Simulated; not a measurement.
# C (Fd-3m): V_C-H, q = −1, part 2 of 2

Wanted: the geometry of V_C-H at charge −1 in C (Fd-3m), and the states that it brings. We take a cell of 128 host atoms with 1 C taken out and 1 H put in.

Plane-wave PAW DFT, PBEsol; relaxation and single points of a defect supercell at fixed charge in a uniform background.

So far. Step 2 (Geometry, PBEsol): Neighbours of the added atoms: H128: C54 1.08, C84 1.93, C78 1.93 Å.

### 3. Single point on the relaxed structure

Level of this step: plane-wave PAW DFT, PBEsol; single point of a charged defect supercell on the structure relaxed with PBEsol; PAW set soft_1.

Defect states can disperse in a cell of this size, so the energy is taken again at a 2×2×2 shifted mesh, on the relaxed structure. This run also reports how far each state near the gap is spread, and the spin density at the nuclei.

The sampling is now a 2×2×2 shifted mesh.

Input file qm1_M2.point/input.yaml:

```yaml
crystal:
  checkpoint: "../qm1_M2.relax.run"
  host: checkpoint
total_charge: -1
basis:
  ecutwfc: 420
  xc_grid: 2
hamiltonian:
  xc: pbesol
  pseudopotentials: { kind: paw, paw: { folder: soft_1 }, xc_functional: pbe }
kpoints:
  mp_grid: { grid: [2, 2, 2], shift: [0.5, 0.5, 0.5] }
magnetization:
  spin_polarized: true
  initial_magnetization: 2
  spin_locking: { lock_magnetization: hard }
scf:
  occupations: { method: fermi_dirac, width: 0.01 }
  max_iter: 80
output:
  forces: true
  eigenvalues: true
  charged_corrections:
    epsilon: 5.87
    static_epsilon: 5.87
    defect_position: [0.5, 0.5, 0.5]
  eigenstates: { localisation: true }
  populations: true
  efg: {}
  band_densities: [{ bands: [v1, v1] }, { bands: [c1, c1] }]
  write_density: true
  write_potential: true
  volumetric_format: npy
checkpoint:
  read: "../qm1_M2.relax.run"
  write: "../qm1_M2.point.run"
  compress: false
  write_wavefunctions: false
  write_every: 100000
```

On the command line:

```sh
$ dft run input.yaml --threads 4 --pin off --max-ram 15073MiB --backend cpu --events-out ev --progress --plain --runs-dir out
```

Numbers of over 12 decimals in the logs are rounded to 6 here.

What it wrote:

```text
[...]
crystal.checkpoint: the structure is that of <dir>, a `relax` run, at its step 7: its result, under pbesol at a charge of -1 e; 128 atoms read, 0 with a starting moment; crystal.structure_sha256 for this input is
[...]
Crystal: 128 atoms, lattice volume = 718.100 Å³
Basis set: ecut = 420 eV, 14163 PW (Γ), exchange–correlation on 144×144×144 points (8 copies of the dense FFT grid, shifted against one another)
Bands: 384, of which v1, the nominal top of the filled ones, is band 255 counted from 1 (254 counted from 0)
Symmetry: 1 space group operations
[...]
k-points: 4 of 8 (time reversal used)
[...]
Starting moments: Σ|m| = 2 μB on 128 of 128 sites; this step starts from the density that it was given
[...]
SCF iter   6: F=-31322.147244 eV  HF=-31322.147244 eV  |F-HF|=1.20e-8  |Δ(HF+E_count)|=   2.63e-9  Δρ=1.30e-6 (↑8.33e-7 ↓1.30e-6)  dr2=3.03e-8  dr2_m=1.51e-9  M=2.000 μB ∫|m|=2.191 μB  ethr=1.96e-11  ⟨swp⟩=13.6  Hψ=17583  notcnv=0
SCF 1 converged in 6 iterations: F = -31322.147244 eV  dr2 = 3.03e-8
[...]
SCF converged after 6 iterations
Stability checked in part: among states of this total moment the steps that led to this state did not find it unstable. No probe was made; neither looks for a lower state of another moment (fixed_total_moment; see scf.lower_state_search)
Magnetization: 2.0000 μB (256.0000 up, 254.0000 down)
Absolute magnetization: 2.1924 μB (∫|ρ↑−ρ↓|, with the PAW one-centre terms)
[...]
Per-site moments (μB) at R_I (Å): [(-0.000100427, 0.634680), (0.00057052, 0.634550), (-5.829097614138199e-5, 0.634479), [... 125 left out ...]
Free energy (F): -31322.147244 eV
[...]
Internal energy: -31322.147244 eV  (E = F + TS)
E sigma→0 (E₀):  -31322.147244 eV
Fermi energy:    15.283924 (↑ 16.348855, ↓ 14.986008) eV
[...]
--- Forces (eV/Å), atoms counted from 1 ---
  atom   1  C      0.03357589     0.03568242     0.03569536
  atom   2  C     -0.03614833    -0.03275152    -0.03361892
  [... 51 atoms left out ...]
  atom  54  C      0.10686038    -0.05638070    -0.05313542
  [... 22 atoms left out ...]
  atom  77  C      0.01254233     0.02003215     0.03058142
  atom  78  C      0.02233749    -0.17394307     0.16010161
  atom  79  C     -0.00923844     0.06537533    -0.00968016
  [... 3 atoms left out ...]
  atom  83  C      0.01745714     0.03506757     0.01848545
  atom  84  C      0.01649585     0.15505131    -0.17159083
  atom  85  C     -0.10978474    -0.09863227    -0.09923396
  atom  86  C      0.05342439     0.04791007    -0.01121195
  [... 5 atoms left out ...]
  atom  92  C      0.05212970    -0.01161877     0.04873595
  [... 35 atoms left out ...]
  atom 128  H     -0.12094389     0.13961431     0.13855039
  max |Σ_I F_I| component: 9.07e-6 eV/Å
--- PAW observables at the nuclei: V_zz in 10²¹ V/m², potentials from the cell's mean, atoms counted from 1 ---
  [... 106 lines on atoms farther from the defect left out ...]
  atom  54  C  V_zz =    -3.267549   η = 0.0060   by run symmetry: allowed
            electrostatic potential = -420.954233 V   contact ρ = 860.172259 e/Å³   contact ρ_s (e/Å³): all electrons -0.069327, valence -0.070043
  [... 44 lines on atoms farther from the defect left out ...]
  atom  77  C  V_zz =    -0.699506   η = 0.4967   by run symmetry: allowed
[...]
atom  78  C  V_zz =    -1.891333   η = 0.1213   by run symmetry: allowed
[...]
atom  79  C  V_zz =    -0.721657   η = 0.4779   by run symmetry: allowed
[...]
atom  83  C  V_zz =    -0.698928   η = 0.4954   by run symmetry: allowed
[...]
atom  84  C  V_zz =    -1.893813   η = 0.1215   by run symmetry: allowed
[...]
atom  85  C  V_zz =    -1.951066   η = 0.1259   by run symmetry: allowed
[...]
atom  86  C  V_zz =    -0.720643   η = 0.4910   by run symmetry: allowed
[...]
atom  92  C  V_zz =    -0.720660   η = 0.4904   by run symmetry: allowed
[...]
atom 128  H  V_zz =    +2.282363   η = 0.0001   by run symmetry: allowed
[...]
--- Charged-cell corrections in eV (Makov–Payne, q = -1.000 e, ε = 5.870) ---
[...]
E_corr1          = +0.395605  (monopole, q²α_M/2εL)
[...]
--- Band table (eV; the first three rows and the last of 8) ---
[...]
[... further k-points left out ...]
--- Löwdin populations: 128 sites ---
  site symbol       q [e]    m [muB]
     0      C      3.9922    -0.0002
     1      C      3.9923     0.0010
  [... 51 atoms left out ...]
    53      C      4.1863    -0.0045
  [... 22 atoms left out ...]
    76      C      3.9862    -0.0117
    77      C      4.1353     0.5409
    78      C      3.9859    -0.0120
  [... 3 atoms left out ...]
    82      C      3.9862    -0.0117
    83      C      4.1356     0.5405
    84      C      4.1395     0.5307
    85      C      3.9857    -0.0113
  [... 5 atoms left out ...]
    91      C      3.9857    -0.0113
  [... 35 atoms left out ...]
   127      H      0.7842    -0.0003
  spilling = 0.003386 (of n_electrons = 510.000000)
--- Band densities, each state counted as filled ---
  window                                       electrons  max residual (eV)  cut levels
  bands: [v1, v1]                    1.000000 + 1.000000             4.0e-4           0
  bands: [c1, c1]                    1.000000 + 1.000000             3.5e-4           0
```

Run time: 3 min. Hardware: 4 threads of Arm Neoverse V2, shared host; peak memory 5.5 GiB; 12 min of CPU time.

In the SCF lines HF is the Harris–Foulkes energy and dr2 the Hartree energy of the density residual, in eV; the loop may stop once dr2 is under the threshold and the program's other checks hold. Hψ counts applications of the Hamiltonian.

Under PBEsol at a 2×2×2 shifted mesh the largest force component on this structure is 0.17 eV/Å, so it isn't at rest in these settings.

States next to the filling edge at the first k-point, on the run's own zero (eigenstates.tsv). The participation number counts the atoms that a state is spread over, of 128; bands count from 0.

```csv
spin,band,energy (eV),occupation,participation,largest share on,share
down,248,12.050,1.00,115.3,C76,0.01
down,249,12.070,1.00,114.8,C4,0.01
down,250,12.512,1.00,120.5,C85,0.01
down,251,12.949,1.00,114.7,C84,0.02
down,252,12.987,1.00,120.2,C109,0.01
down,253,14.366,1.00,14.6,C85,0.14
down,254,15.803,0.00,7.0,C85,0.34
down,255,16.021,0.00,6.5,C78,0.27
down,256,17.931,0.00,117.4,C119,0.01
down,257,17.941,0.00,117.2,C95,0.01
down,258,17.958,0.00,116.1,C43,0.02
up,250,12.472,1.00,114.8,C85,0.02
up,251,12.847,1.00,96.2,C78,0.03
up,252,12.930,1.00,113.8,C78,0.02
up,253,13.794,1.00,20.0,C85,0.12
up,254,14.760,1.00,7.1,C85,0.34
up,255,14.962,1.00,6.9,C78,0.26
up,256,17.921,0.00,117.5,C125,0.01
up,257,17.924,0.00,118.1,C95,0.01
up,258,17.945,0.00,117.1,C43,0.02
up,259,17.977,0.00,117.2,C57,0.01
up,260,17.979,0.00,117.1,C75,0.01
```

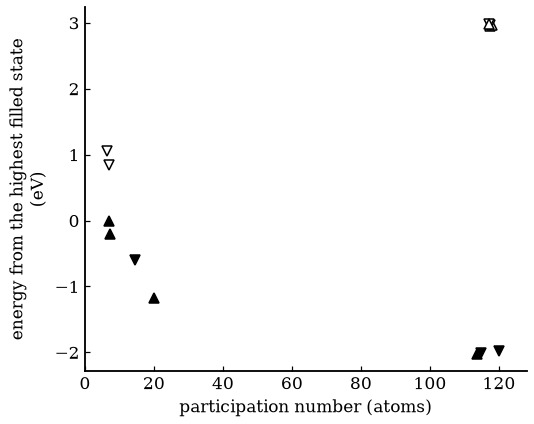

States next to the filling edge at the first k-point: energy against spread. Filled marks are occupied, open marks empty; triangles up and down are the spins.

Under PBEsol at the first k-point of a 2×2×2 shifted mesh, the highest filled state is spin up, spread over 7 of 128 atoms, and the lowest empty one, 0.84 eV above it, is spin down, spread over 7 of 128 atoms.

Löwdin populations of the atoms near the centre, and their excess over far atoms of the same element, which can also hold differences between inequivalent host sites (the log counts sites from 0):

```csv
atom,distance from the centre (Å),electrons,excess
H128,0.58,0.784,-
C85,1.65,4.140,0.147
C78,1.65,4.135,0.143
C54,1.66,4.186,0.194
C84,1.66,4.136,0.143
C86,2.49,3.986,-0.007
C79,2.49,3.986,-0.006
C77,2.49,3.986,-0.006
```

The largest moments in the atoms' spheres: C78 0.23, C84 0.23, C85 0.23, C72 0.02, C89 0.02, C70 0.02 μB.

Isotropic hyperfine couplings from the contact spin densities (Fermi contact term with core polarisation, no dipolar part), the largest:

```csv
atom,isotope,distance from the centre (Å),contact spin density (e/Å³),A (MHz)
C85,13C,1.65,1.07,88.8
C84,13C,1.66,1.06,88.7
C78,13C,1.65,1.06,88.5
C72,13C,3.87,0.173,14.4
C89,13C,3.88,0.173,14.4
C70,13C,3.87,0.169,14.1
C82,13C,3.88,0.169,14.1
C87,13C,3.88,0.167,13.9
C93,13C,3.88,0.167,13.9
C101,13C,3.88,0.144,12.0
```

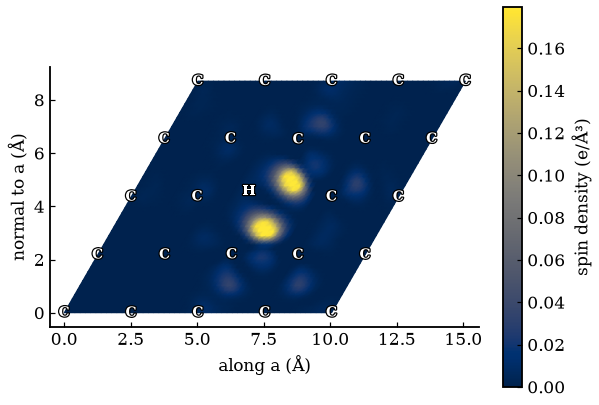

Spin density in the ac plane at fractional y = 0.500, through the centre, with atoms of C and H within 0.45 Å of it.

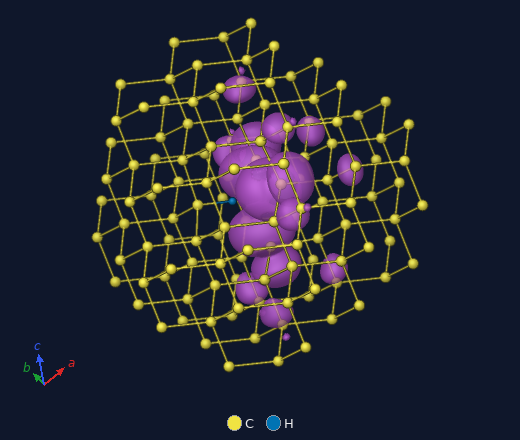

Surface of spin density = 0.02 e/Å³, which holds about 70 % of the integral of its size. Atoms within 5.5 Å of the centre are drawn.

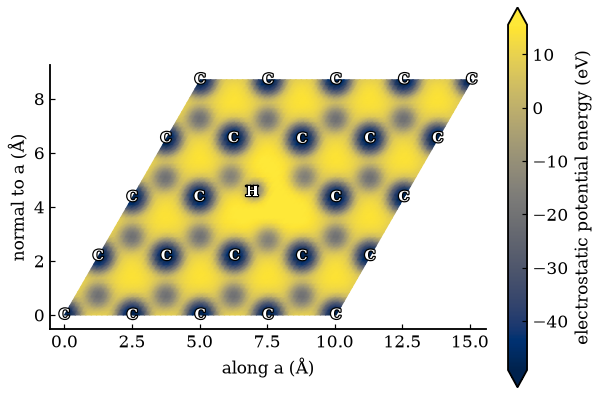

Electrostatic potential energy in the ac plane at fractional y = 0.500, through the centre, with atoms of C and H within 0.45 Å of it. With pseudopotentials it is smooth inside the atoms' cores, unlike the true potential.

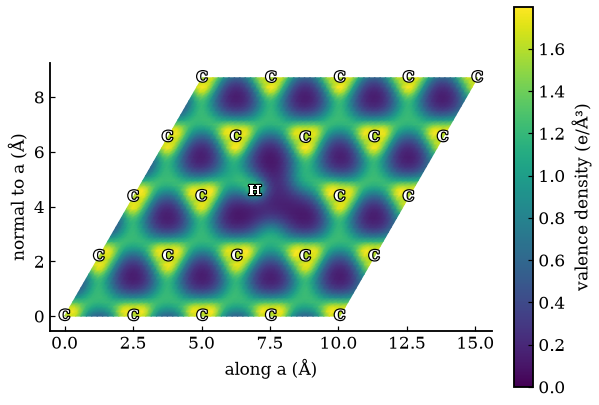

Valence density in the ac plane at fractional y = 0.500, through the centre, with atoms of C and H within 0.45 Å of it. It is the smooth field of the valence electrons, not physical close to the nuclei.

From the caveats of place-levels on the PBEsol run of this state at a 2×2×2 shifted mesh, each cut to its opening words:

- charge −1 (2 μB): it parts from the run at its places by a charge that spreads by about 1.6 Å along one vector (1.4 Å or more is wide), by its potential at epsilon 5.87, taken [...]

### 4. Results

| Quantity | Value |
| --- | --- |
| charge | −1 |
| total moment | 2.00 μB, locked in the input |
| energy gained in the first finished relaxation of this state as set up | 7.78 eV, from the start as set up |
| largest displacement from the places given at the start | 0.14 Å |
| atoms nearest to the centre | H 0.58, C 1.65, C 1.65, C 1.66, C 1.66, C 2.49, C 2.49, C 2.49, C 2.50, C 2.50, C 2.50, C 2.51, C 2.51, C 2.52 Å |
| correction by place-levels, image charge and alignment (PBEsol) | 0.51 eV |
| highest filled state at the first k-point | spin up, spread over 7 of 128 atoms |
| lowest empty state at the first k-point | 0.84 eV above it, spin down, spread over 7 of 128 atoms |

In words: At charge −1 the cell relaxes by 7.78 eV from its start (a figure that depends in part on that start) in its first finished relaxation; after the last one (PBEsol) atoms stand up to 0.14 Å from the places given at the start; at the first k-point the highest filled state is spread over 7 of 128 atoms and the lowest empty one lies 0.84 eV above it. place-levels (PBEsol) holds charge −1 at 2 μB (lowest) and 0 μB (0.35 eV over the lowest), and puts (0/−1) at 1.72 eV above the valence top, with a gap of 4.02 eV. The energy fell by 7.779 eV from the randomly displaced start; against the sites as typed, H128 ends farthest off, by 0.14 Å, once the mean shift is taken out. Against a neutral run at the same places, place-levels reads the difference in charge as wide (1.57 Å where it is widest against the cell, wide from 1.42 Å); the carrier so read can be that of either run. Limits: PBEsol makes the gap too small and tends to spread out bound carriers; force components of up to 0.17 eV/Å remain in a run at the final settings.

[Logs are printed without paths, hosts, clocks, repeated set-up lines and the standing remarks that a program may print on its own settings, such as how far it seeks lower states.]

[Hosts, paths, dates, database ids (printed as entryN), source tags and the programs' standing remarks are cut or masked in the printed files.]

[A defect's name tells the site on which it was built; relaxed atoms can leave that site.]

[For some hosts the program warned that the k-mesh of the response run may be too coarse for force constants and the static dielectric constant; such warnings are not shown here.]
